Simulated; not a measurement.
# Molecular dynamics, with input and output: AlPH$_{4}$O

System: AlPH$_{4}$O, SMILES [AlH2][O]P.
Method: RKS BLYP/6-31G*.

The geometry comes from this level: PBE0-D4/def2-TZVP. Figures and captions count atoms from 1; the log counts them from 0 in places.

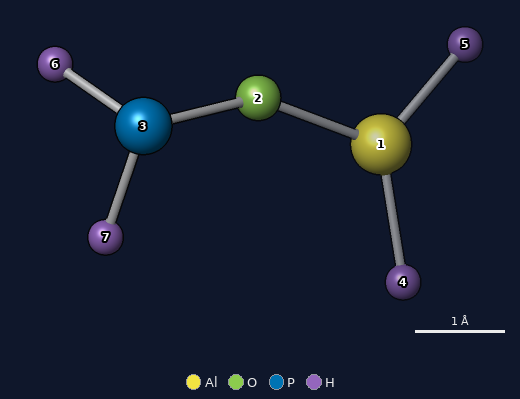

**Figure 1.** The input geometry (ball-and-stick view, seen at a tilt; atoms are numbered from 1 in the order of the input). Sticks mark near contacts. Bond lengths as drawn: Al–H 1.58 Å, Al–O 1.69 Å, H–P 1.43 Å and O–P 1.62 Å.

### Key numbers

```csv
quantity,value
outcome,finished
mean temperature over the second half,338 K
trajectory,"20 steps, 20 fs"
ensemble,nve
temperature in the input,500 K
time step,1 fs
potential energy (last step),−17996.8214 eV
SCF solution under orbital rotations (last step),stable
largest force (length of the vector) (last step),2.205 eV/Å
dipole moment (last step),1.01 D
hardware,"2 threads of Intel Xeon @ 2.50GHz, 54 GiB of memory available, shared host"
wall time,22 s (CPU time 41 s)
peak memory,0.13 GiB
```

### Remarks

So short a trajectory is not equilibrated.

### The input
```yaml
crystal:
  periodic: [false, false, false]
  atoms:
    - {symbol: Al, position_ang: [-1.238594, 0.359467, -0.743177]}
    - {symbol: O, position_ang: [0.215168, 0.491660, 0.106670]}
    - {symbol: P, position_ang: [1.701140, -0.063396, 0.451759]}
    - {symbol: H, position_ang: [-1.509737, -0.964118, -1.562630]}
    - {symbol: H, position_ang: [-2.220538, 1.588114, -0.647734]}
    - {symbol: H, position_ang: [1.644100, -0.003577, 1.877047]}
    - {symbol: H, position_ang: [1.469560, -1.476152, 0.472264]}
basis:
  gaussian: {orbitals: "6-31G*"}
hamiltonian: {xc: {name: BLYP}}
md: {timestep: 1 fs, n_steps: 20, ensemble: nve, temperature: 500, initial_velocities: maxwell_boltzmann, seed: 905}
```

Launched with:
```bash
dft run in.yaml --threads 2 --pin off --events-out ev --progress --plain --max-ram 4352MiB
```

### What the program printed
```
Functional definition: BLYP
  name "BLYP"
  cite "Becke, Phys. Rev. A 38, 3098 (1988) doi:10.1103/PhysRevA.38.3098"
  cite "Lee, Yang & Parr, Phys. Rev. B 37, 785 (1988) doi:10.1103/PhysRevB.37.785"
  parameter beta = 0.0042
  parameter a = 0.04918
  parameter b = 0.132
  parameter c = 0.2533
  parameter d = 0.349
  exchange = b88_x(beta = beta)
  correlation = lyp_c(a = a, b = b, c = c, d = d)
733 factors; their error is unknown
mean field evaluation 1: about -17989.9987 eV, gradient 6.1e1 eV
mean field evaluation 2: about -17921.5828 eV, gradient 1.7e2 eV
mean field evaluation 4: about -17996.8107 eV, gradient 5.9e0 eV
mean field evaluation 8: about -17996.9252 eV, gradient 1.3e-1 eV
mean field -17996.92528269 eV, -661.3748053849 hartree, gradient 7.4e-5 eV, S^2 0.000000; 0 other end points of the search recorded, 0 dependent functions left out
the calculation of the forces begins
reference -17996.92563875 eV, -661.3748184698 hartree; 20, 20 occupied and 41, 41 virtual orbitals, 733 factors
md step     0: t =     0.00 fs  T =   500.0 K  F+E_penalty+E_count = -17996.92528269 eV  E_kin = 0.323150 eV  conserved = -17996.60213270 eV  (24 SCF iters)
these checks for a lower state are left out or cut short: starts, cluster_reference, orbital_swaps, neighbouring_geometries, increment
733 factors; their error is unknown
mean field evaluation 16: about -17996.9389 eV, gradient 1.3e0 eV
mean field -17996.91844475 eV, -661.3745540952 hartree, gradient 1.1e-5 eV, S^2 0.000000; 0 other end points of the search recorded, 0 dependent functions left out
[... from here on the field's lines of each further geometry are left out, up to the last ...]
md step     1: t =     1.00 fs  T =   489.6 K  F+E_penalty+E_count = -17996.91844475 eV  E_kin = 0.316435 eV  conserved = -17996.60200961 eV  (28 SCF iters)
md step     2: t =     2.00 fs  T =   431.4 K  F+E_penalty+E_count = -17996.87970291 eV  E_kin = 0.278786 eV  conserved = -17996.60091722 eV  (27 SCF iters)
md step     3: t =     3.00 fs  T =   348.3 K  F+E_penalty+E_count = -17996.82472498 eV  E_kin = 0.225102 eV  conserved = -17996.59962304 eV  (27 SCF iters)
md step     4: t =     4.00 fs  T =   270.4 K  F+E_penalty+E_count = -17996.77337278 eV  E_kin = 0.174754 eV  conserved = -17996.59861890 eV  (26 SCF iters)
md step     5: t =     5.00 fs  T =   221.8 K  F+E_penalty+E_count = -17996.74148416 eV  E_kin = 0.143330 eV  conserved = -17996.59815454 eV  (26 SCF iters)
md step     6: t =     6.00 fs  T =   213.6 K  F+E_penalty+E_count = -17996.73642955 eV  E_kin = 0.138081 eV  conserved = -17996.59834905 eV  (26 SCF iters)
md step     7: t =     7.00 fs  T =   241.2 K  F+E_penalty+E_count = -17996.75508072 eV  E_kin = 0.155871 eV  conserved = -17996.59920946 eV  (26 SCF iters)
md step     8: t =     8.00 fs  T =   283.9 K  F+E_penalty+E_count = -17996.78401100 eV  E_kin = 0.183491 eV  conserved = -17996.60051989 eV  (27 SCF iters)
md step     9: t =     9.00 fs  T =   312.4 K  F+E_penalty+E_count = -17996.80357104 eV  E_kin = 0.201922 eV  conserved = -17996.60164950 eV  (26 SCF iters)
md step    10: t =    10.00 fs  T =   304.2 K  F+E_penalty+E_count = -17996.79820727 eV  E_kin = 0.196599 eV  conserved = -17996.60160814 eV  (25 SCF iters)
md step    11: t =    11.00 fs  T =   264.6 K  F+E_penalty+E_count = -17996.77092189 eV  E_kin = 0.170980 eV  conserved = -17996.59994168 eV  (26 SCF iters)
md step    12: t =    12.00 fs  T =   232.1 K  F+E_penalty+E_count = -17996.74798655 eV  E_kin = 0.149975 eV  conserved = -17996.59801143 eV  (26 SCF iters)
md step    13: t =    13.00 fs  T =   247.5 K  F+E_penalty+E_count = -17996.75792444 eV  E_kin = 0.159935 eV  conserved = -17996.59798906 eV  (25 SCF iters)
md step    14: t =    14.00 fs  T =   311.5 K  F+E_penalty+E_count = -17996.80115378 eV  E_kin = 0.201335 eV  conserved = -17996.59981869 eV  (27 SCF iters)
md step    15: t =    15.00 fs  T =   385.2 K  F+E_penalty+E_count = -17996.85042609 eV  E_kin = 0.248950 eV  conserved = -17996.60147572 eV  (26 SCF iters)
md step    16: t =    16.00 fs  T =   429.1 K  F+E_penalty+E_count = -17996.87913838 eV  E_kin = 0.277320 eV  conserved = -17996.60181793 eV  (27 SCF iters)
md step    17: t =    17.00 fs  T =   430.8 K  F+E_penalty+E_count = -17996.87956602 eV  E_kin = 0.278419 eV  conserved = -17996.60114708 eV  (27 SCF iters)
md step    18: t =    18.00 fs  T =   402.5 K  F+E_penalty+E_count = -17996.86024104 eV  E_kin = 0.260106 eV  conserved = -17996.60013528 eV  (26 SCF iters)
md step    19: t =    19.00 fs  T =   366.5 K  F+E_penalty+E_count = -17996.83613352 eV  E_kin = 0.236892 eV  conserved = -17996.59924125 eV  (27 SCF iters)
the calculation of the forces begins
reference -17996.82143071 eV, -661.3709888948 hartree; 20, 20 occupied and 41, 41 virtual orbitals, 733 factors
733 factors; their error is unknown
mean field -17996.82106873 eV, -661.3709755925 hartree, gradient 2.7e-5 eV, S^2 0.000000; 1 other end points of the search recorded, 0 dependent functions left out
the calculation of the forces begins
reference -17996.82143071 eV, -661.3709888948 hartree; 20, 20 occupied and 41, 41 virtual orbitals, 733 factors
md step    20: t =    20.00 fs  T =   344.1 K  F+E_penalty+E_count = -17996.82106873 eV  E_kin = 0.222361 eV  conserved = -17996.59870809 eV  (27 SCF iters)
```

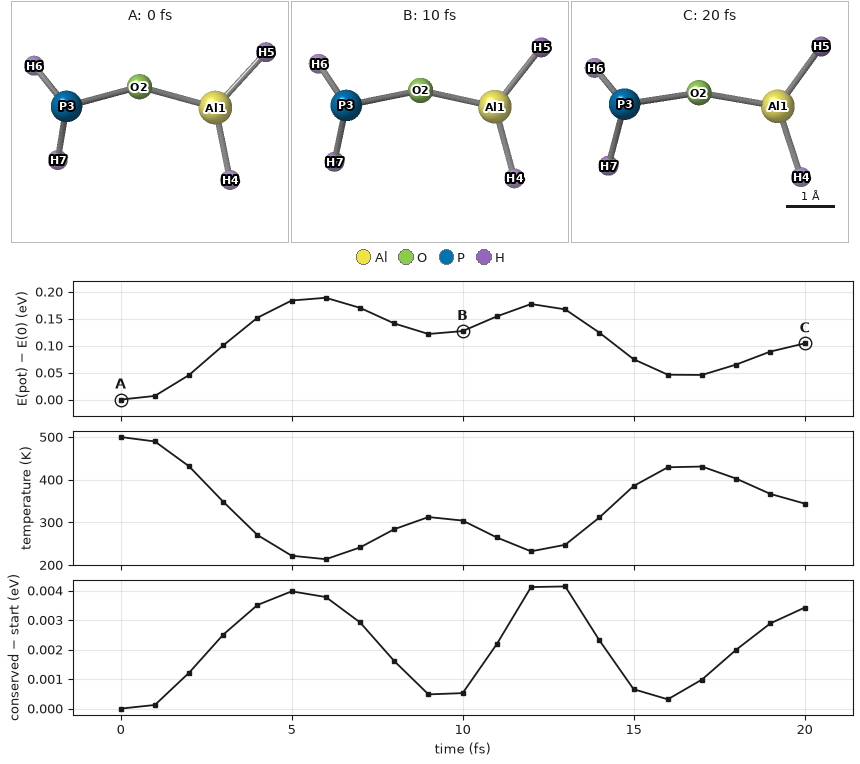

**Figure 2.** Frames of the molecular dynamics (ball-and-stick, seen on its broad side) above the curves, on which the letters mark them. The trajectory kept here has 21 frames over 20 fs. The temperature starts at 500 K, ranges from 214 to 500 K and averages 338 K over the second half. The potential energy ends 0.104 eV above its first value. The conserved quantity stays within 0.0041 eV. After an unweighted best fit of the last frame on the first, the root-mean-square displacement is 0.19 Å.

```
Total energy: -17996.82143071 eV, -661.3709888948 hartree
Atom 0 at    -1.298324     0.381501    -0.743060 Å, force     0.136324    -0.070484    -0.325909 eV/Å
Atom 1 at     0.237424     0.386465     0.039298 Å, force    -0.982329     0.188245    -0.303915 eV/Å
Atom 2 at     1.739079    -0.028402     0.487473 Å, force     0.735544    -1.845624     0.955394 eV/Å
Atom 3 at    -1.788018    -0.930423    -1.565496 Å, force     0.074361     0.292961     0.273455 eV/Å
Atom 4 at    -1.975057     1.818506    -0.712836 Å, force    -0.177217    -0.090613     0.012648 eV/Å
Atom 5 at     1.532009    -0.153440     1.953609 Å, force     0.149442     0.187651    -0.529526 eV/Å
Atom 6 at     1.694230    -1.585821     0.432430 Å, force     0.063875     1.337865    -0.082147 eV/Å
Dipole moment:    -0.187031    -0.091861     0.030933 e Å
```

### Trajectory as extended XYZ (Å, eV, eV/Å), 21 frames, from step=0 to step=20
```
7
Properties=species:S:1:pos:R:3:forces:R:3 step=0 time_fs=0.0 energy=-17996.92528 temperature=500.0
Al   -1.2386    0.3595   -0.7432   -0.6566  -0.0387  -0.3778
O     0.2152    0.4917    0.1067   -0.4596   0.5800   0.1319
P     1.7011   -0.0634    0.4518    1.2358  -0.1170  -0.0718
H    -1.5097   -0.9641   -1.5626   -0.0468  -0.1581  -0.1073
H    -2.2205    1.5881   -0.6477   -0.1103   0.1379   0.0088
H     1.6441   -0.0036    1.8770    0.0250  -0.0058   0.3802
H     1.4696   -1.4762    0.4723    0.0125  -0.3983   0.0360
7
Properties=species:S:1:pos:R:3:forces:R:3 step=1 time_fs=1.0 energy=-17996.91844 temperature=489.6
Al   -1.2357    0.3605   -0.7391   -1.0144  -0.1602  -0.6836
O     0.2120    0.4844    0.0996   -0.1346   0.5532   0.2942
P     1.7002   -0.0602    0.4525    1.1169  -0.6742   0.0984
H    -1.5189   -0.9720   -1.5743   -0.0181   0.0324   0.0253
H    -2.1996    1.6110   -0.6513   -0.0830   0.0649   0.0055
H     1.6278    0.0073    1.8876    0.0341  -0.0848   0.1688
H     1.4784   -1.5128    0.4558    0.0991   0.2688   0.0914
7
Properties=species:S:1:pos:R:3:forces:R:3 step=2 time_fs=2.0 energy=-17996.87970 temperature=431.4
Al   -1.2333    0.3614   -0.7352   -1.3809  -0.2465  -0.9775
O     0.2087    0.4775    0.0926    0.2133   0.5180   0.4616
P     1.6995   -0.0572    0.4533    1.0069  -1.0812   0.2769
H    -1.5281   -0.9795   -1.5857    0.0093   0.2034   0.1472
H    -2.1794    1.6345   -0.6548   -0.0487  -0.0216   0.0018
H     1.6118    0.0175    1.8997    0.0503  -0.1568  -0.0593
H     1.4882   -1.5470    0.4402    0.1498   0.7846   0.1492
7
Properties=species:S:1:pos:R:3:forces:R:3 step=3 time_fs=3.0 energy=-17996.82472 temperature=348.3
Al   -1.2313    0.3623   -0.7317   -1.7290  -0.2896  -1.2402
O     0.2056    0.4710    0.0860    0.5592   0.4776   0.6231
P     1.6992   -0.0546    0.4542    0.9148  -1.3242   0.4334
H    -1.5373   -0.9851   -1.5957    0.0309   0.3374   0.2465
H    -2.1596    1.6578   -0.6583   -0.0157  -0.1108  -0.0016
H     1.5964    0.0261    1.9112    0.0722  -0.2171  -0.2624
H     1.4995   -1.5736    0.4261    0.1677   1.1268   0.2013
7
Properties=species:S:1:pos:R:3:forces:R:3 step=4 time_fs=4.0 energy=-17996.77337 temperature=270.4
Al   -1.2299    0.3631   -0.7286   -2.0329  -0.2894  -1.4567
O     0.2028    0.4647    0.0797    0.8776   0.4345   0.7671
P     1.6992   -0.0523    0.4553    0.8454  -1.4233   0.5470
H    -1.5463   -0.9874   -1.6033    0.0435   0.4244   0.3157
H    -2.1401    1.6800   -0.6618    0.0090  -0.1925  -0.0040
H     1.5816    0.0326    1.9203    0.0969  -0.2637  -0.4124
H     1.5123   -1.5894    0.4138    0.1606   1.3100   0.2433
7
Properties=species:S:1:pos:R:3:forces:R:3 step=5 time_fs=5.0 energy=-17996.74148 temperature=221.8
Al   -1.2292    0.3638   -0.7261   -2.2697  -0.2498  -1.6151
O     0.2005    0.4586    0.0739    1.1445   0.3909   0.8829
P     1.6994   -0.0505    0.4565    0.8028  -1.3989   0.6067
H    -1.5547   -0.9857   -1.6079    0.0454   0.4605   0.3514
H    -2.1204    1.7004   -0.6654    0.0206  -0.2581  -0.0052
H     1.5677    0.0366    1.9254    0.1215  -0.2961  -0.4936
H     1.5267   -1.5927    0.4039    0.1349   1.3515   0.2729
7
Properties=species:S:1:pos:R:3:forces:R:3 step=6 time_fs=6.0 energy=-17996.73643 temperature=213.6
Al   -1.2294    0.3643   -0.7241   -2.4213  -0.1761  -1.7068
O     0.1990    0.4528    0.0687    1.3404   0.3481   0.9617
P     1.6999   -0.0492    0.4578    0.7913  -1.2570   0.6090
H    -1.5628   -0.9796   -1.6091    0.0350   0.4445   0.3520
H    -2.1005    1.7184   -0.6690    0.0164  -0.3011  -0.0050
H     1.5550    0.0378    1.9257    0.1433  -0.3139  -0.4989
H     1.5424   -1.5830    0.3966    0.0948   1.2556   0.2880
7
Properties=species:S:1:pos:R:3:forces:R:3 step=7 time_fs=7.0 energy=-17996.75508 temperature=241.2
Al   -1.2304    0.3648   -0.7227   -2.4759  -0.0735  -1.7266
O     0.1982    0.4473    0.0640    1.4516   0.3074   0.9973
P     1.7006   -0.0482    0.4594    0.8137  -0.9866   0.5565
H    -1.5705   -0.9692   -1.6070    0.0119   0.3775   0.3175
H    -2.0805    1.7334   -0.6727   -0.0041  -0.3178  -0.0036
H     1.5437    0.0360    1.9213    0.1600  -0.3173  -0.4273
H     1.5589   -1.5613    0.3921    0.0427   1.0102   0.2862
7
Properties=species:S:1:pos:R:3:forces:R:3 step=8 time_fs=8.0 energy=-17996.78401 temperature=283.9
Al   -1.2324    0.3653   -0.7220   -2.4295   0.0526  -1.6737
O     0.1983    0.4419    0.0599    1.4727   0.2696   0.9874
P     1.7016   -0.0476    0.4612    0.8698  -0.5665   0.4572
H    -1.5781   -0.9552   -1.6019   -0.0240   0.2626   0.2496
H    -2.0605    1.7454   -0.6764   -0.0399  -0.3066  -0.0011
H     1.5339    0.0311    1.9128    0.1698  -0.3060  -0.2832
H     1.5759   -1.5300    0.3903   -0.0191   0.5944   0.2637
7
Properties=species:S:1:pos:R:3:forces:R:3 step=9 time_fs=9.0 energy=-17996.80357 temperature=312.4
Al   -1.2351    0.3658   -0.7218   -2.2866   0.1948  -1.5531
O     0.1993    0.4366    0.0564    1.4067   0.2356   0.9342
P     1.7028   -0.0471    0.4631    0.9542   0.0121   0.3249
H    -1.5860   -0.9387   -1.5943   -0.0714   0.1066   0.1527
H    -2.0410    1.7545   -0.6801   -0.0883  -0.2684   0.0021
H     1.5257    0.0233    1.9016    0.1716  -0.2809  -0.0792
H     1.5927   -1.4930    0.3910   -0.0863   0.0002   0.2184
7
Properties=species:S:1:pos:R:3:forces:R:3 step=10 time_fs=10.0 energy=-17996.79821 temperature=304.2
Al   -1.2388    0.3664   -0.7222   -2.0607   0.3424  -1.3772
O     0.2011    0.4315    0.0534    1.2641   0.2065   0.8439
P     1.7044   -0.0466    0.4651    1.0533   0.7019   0.1797
H    -1.5945   -0.9212   -1.5853   -0.1272  -0.0775   0.0359
H    -2.0222    1.7610   -0.6837   -0.1452  -0.2069   0.0059
H     1.5192    0.0128    1.8897    0.1654  -0.2443   0.1593
H     1.6087   -1.4559    0.3938   -0.1498  -0.7220   0.1526
7
Properties=species:S:1:pos:R:3:forces:R:3 step=11 time_fs=11.0 energy=-17996.77092 temperature=264.6
Al   -1.2431    0.3671   -0.7231   -1.7733   0.4792  -1.1659
O     0.2037    0.4266    0.0510    1.0609   0.1834   0.7261
P     1.7062   -0.0459    0.4671    1.1457   1.3516   0.0473
H    -1.6042   -0.9044   -1.5759   -0.1855  -0.2688  -0.0865
H    -2.0048    1.7655   -0.6874   -0.2054  -0.1284   0.0100
H     1.5142    0.0000    1.8792    0.1535  -0.2008   0.3915
H     1.6233   -1.4258    0.3981   -0.1958  -1.4163   0.0776
7
Properties=species:S:1:pos:R:3:forces:R:3 step=12 time_fs=12.0 energy=-17996.74799 temperature=232.1
Al   -1.2481    0.3680   -0.7244   -1.4519   0.5845  -0.9455
O     0.2070    0.4217    0.0490    0.8156   0.1677   0.5916
P     1.7085   -0.0448    0.4692    1.2078   1.7211  -0.0433
H    -1.6157   -0.8902   -1.5674   -0.2379  -0.4385  -0.1947
H    -1.9895    1.7688   -0.6909   -0.2629  -0.0422   0.0139
H     1.5108   -0.0148    1.8726    0.1402  -0.1559   0.5661
H     1.6359   -1.4093    0.4031   -0.2110  -1.8368   0.0119
7
Properties=species:S:1:pos:R:3:forces:R:3 step=13 time_fs=13.0 energy=-17996.75792 temperature=247.5
Al   -1.2536    0.3691   -0.7261   -1.1260   0.6374  -0.7439
O     0.2107    0.4169    0.0474    0.5467   0.1601   0.4506
P     1.7111   -0.0431    0.4712    1.2253   1.6227  -0.0634
H    -1.6295   -0.8802   -1.5607   -0.2743  -0.5554  -0.2675
H    -1.9766    1.7717   -0.6943   -0.3113   0.0403   0.0172
H     1.5086   -0.0310    1.8713    0.1313  -0.1138   0.6366
H     1.6466   -1.4103    0.4083   -0.1917  -1.7912  -0.0296
7
Properties=species:S:1:pos:R:3:forces:R:3 step=14 time_fs=14.0 energy=-17996.80115 temperature=311.5
Al   -1.2595    0.3704   -0.7280   -0.8227   0.6240  -0.5839
O     0.2148    0.4123    0.0461    0.2715   0.1598   0.3113
P     1.7141   -0.0409    0.4732    1.1992   1.0830   0.0060
H    -1.6459   -0.8755   -1.5566   -0.2858  -0.5944  -0.2885
H    -1.9667    1.7749   -0.6975   -0.3450   0.1068   0.0197
H     1.5077   -0.0483    1.8761    0.1309  -0.0749   0.5814
H     1.6554   -1.4284    0.4131   -0.1480  -1.3043  -0.0460
7
Properties=species:S:1:pos:R:3:forces:R:3 step=15 time_fs=15.0 energy=-17996.85043 temperature=385.2
Al   -1.2656    0.3719   -0.7302   -0.5612   0.5452  -0.4760
O     0.2190    0.4077    0.0449    0.0039   0.1648   0.1791
P     1.7174   -0.0384    0.4753    1.1414   0.3201   0.1611
H    -1.6651   -0.8765   -1.5553   -0.2678  -0.5461  -0.2525
H    -1.9601    1.7792   -0.7006   -0.3598   0.1469   0.0211
H     1.5081   -0.0664    1.8865    0.1392  -0.0363   0.4151
H     1.6628   -1.4591    0.4175   -0.0957  -0.5945  -0.0479
7
Properties=species:S:1:pos:R:3:forces:R:3 step=16 time_fs=16.0 energy=-17996.87914 temperature=429.1
Al   -1.2720    0.3736   -0.7325   -0.3495   0.4180  -0.4161
O     0.2233    0.4032    0.0438   -0.2461   0.1725   0.0572
P     1.7211   -0.0358    0.4774    1.0657  -0.4326   0.3708
H    -1.6868   -0.8828   -1.5564   -0.2216  -0.4208  -0.1678
H    -1.9569    1.7849   -0.7034   -0.3539   0.1537   0.0214
H     1.5098   -0.0848    1.9009    0.1522   0.0050   0.1813
H     1.6693   -1.4954    0.4215   -0.0468   0.1043  -0.0468
7
Properties=species:S:1:pos:R:3:forces:R:3 step=17 time_fs=17.0 energy=-17996.87957 temperature=430.8
Al   -1.2786    0.3755   -0.7349   -0.1851   0.2695  -0.3890
O     0.2273    0.3989    0.0428   -0.4725   0.1805  -0.0529
P     1.7252   -0.0334    0.4796    0.9825  -1.0425   0.5901
H    -1.7106   -0.8930   -1.5590   -0.1544  -0.2445  -0.0530
H    -1.9572    1.7921   -0.7060   -0.3283   0.1263   0.0204
H     1.5130   -0.1031    1.9169    0.1640   0.0501  -0.0668
H     1.6754   -1.5308    0.4250   -0.0063   0.6605  -0.0487
7
Properties=species:S:1:pos:R:3:forces:R:3 step=18 time_fs=18.0 energy=-17996.86024 temperature=402.5
Al   -1.2851    0.3775   -0.7375   -0.0579   0.1272  -0.3754
O     0.2311    0.3946    0.0417   -0.6720   0.1868  -0.1503
P     1.7296   -0.0312    0.4819    0.8983  -1.4733   0.7773
H    -1.7360   -0.9056   -1.5622   -0.0763  -0.0490   0.0703
H    -1.9606    1.8005   -0.7085   -0.2867   0.0697   0.0185
H     1.5177   -0.1210    1.9324    0.1695   0.0976  -0.2850
H     1.6813   -1.5598    0.4280    0.0250   1.0409  -0.0555
7
Properties=species:S:1:pos:R:3:forces:R:3 step=19 time_fs=19.0 energy=-17996.83613 temperature=366.5
Al   -1.2917    0.3795   -0.7402    0.0451   0.0107  -0.3582
O     0.2345    0.3905    0.0406   -0.8425   0.1898  -0.2342
P     1.7342   -0.0295    0.4846    0.8158  -1.7351   0.9042
H    -1.7620   -0.9187   -1.5647    0.0027   0.1371   0.1834
H    -1.9667    1.8095   -0.7107   -0.2343  -0.0066   0.0158
H     1.5241   -0.1379    1.9451    0.1652   0.1445  -0.4442
H     1.6876   -1.5788    0.4306    0.0481   1.2596  -0.0667
7
Properties=species:S:1:pos:R:3:forces:R:3 step=20 time_fs=20.0 energy=-17996.82107 temperature=344.1
Al   -1.2983    0.3815   -0.7431    0.1363  -0.0705  -0.3259
O     0.2374    0.3865    0.0393   -0.9823   0.1882  -0.3039
P     1.7391   -0.0284    0.4875    0.7355  -1.8456   0.9554
H    -1.7880   -0.9304   -1.5655    0.0744   0.2930   0.2735
H    -1.9751    1.8185   -0.7128   -0.1772  -0.0906   0.0126
H     1.5320   -0.1534    1.9536    0.1494   0.1877  -0.5295
H     1.6942   -1.5858    0.4324    0.0639   1.3379  -0.0821
```
